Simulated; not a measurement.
**CH₂OSSe: single-point calculation**

The run: single-point calculation of CH₂OSSe, SMILES [SeH2].O=C=S. Method and program: RKS PBE-D4/def2-TZVPPD.

The geometry: rigid move from PBE0-D4/def2-TZVP.

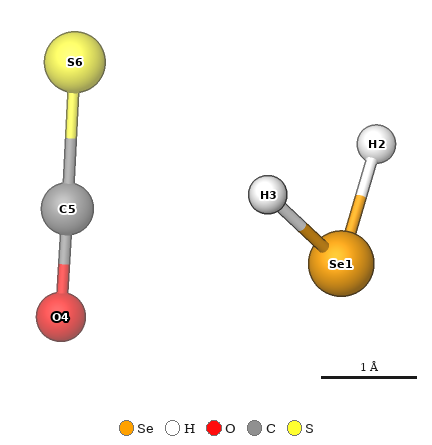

**Figure 1.** The structure as given in the input (ball-and-stick view, seen at a tilt; atoms are numbered from 1 in the order of the input). Bond lengths as drawn: C–O 1.15 Å, C–S 1.56 Å and H–Se 1.47 Å.

**Input**
```yaml
crystal:
  periodic: [false, false, false]
  atoms:
    - {symbol: Se, position_ang: [0.180386, -0.540426, -1.952225]}
    - {symbol: H, position_ang: [-1.139949, 0.082880, -1.813373]}
    - {symbol: H, position_ang: [0.840004, 0.761169, -1.802686]}
    - {symbol: O, position_ang: [0.652480, -1.203667, 1.500222]}
    - {symbol: C, position_ang: [0.096224, -0.197753, 1.439775]}
    - {symbol: S, position_ang: [-0.655987, 1.166190, 1.374021]}
basis:
  gaussian: {orbitals: "def2-TZVPPD.json"}
hamiltonian: {xc: pbe, dispersion: d4}
```

Hardware: 4 threads of Arm Neoverse N1, 15 GiB of memory available, shared host.

Launched with:
```bash
dft run in.yaml --threads 4 --pin off --events-out ev --progress --plain --max-ram 9574MiB
```

**Log**
```
Functional definition: PBE
  name "PBE"
  cite "Perdew, Burke & Ernzerhof, Phys. Rev. Lett. 77, 3865 (1996) doi:10.1103/PhysRevLett.77.3865"
  parent pbe
  parameter kappa = 0.804
  parameter beta = 0.06672455060314922
  exchange = pbe_x(kappa = kappa, mu = beta*pi^2/3)
  correlation = pbe_c(beta = beta)
1217 factors; their error is unknown
mean field evaluation 1: about -79278.2879 eV, gradient 6.2e1 eV
mean field evaluation 2: about -79223.7242 eV, gradient 1.6e2 eV
mean field evaluation 4: about -79284.3146 eV, gradient 2.8e1 eV
mean field evaluation 8: about -79285.8783 eV, gradient 1.5e-1 eV
mean field evaluation 16: about -79285.8557 eV, gradient 8.9e-5 eV
mean field -79285.85573181 eV, -2913.7014562609 hartree, gradient 2.6e-5 eV, S^2 0.000000; 0 other end points of the search recorded, 0 dependent functions left out
reference -79285.85580371 eV, -2913.7014589031 hartree; 33, 33 occupied and 186, 186 virtual orbitals, 1217 factors
Total energy: -79285.99120418 eV, -2913.7064347785 hartree
```

**Results in brief**

| quantity | value |
| --- | --- |
| outcome | converged |
| total energy | −79285.9912 eV |
| mean-field energy | −79285.8558 eV |
| dispersion energy | −0.1354 eV |
| SCF solution under orbital rotations | stable |
| wall time | 2.9 s (CPU time 11 s) |
| peak memory | 0.45 GiB |
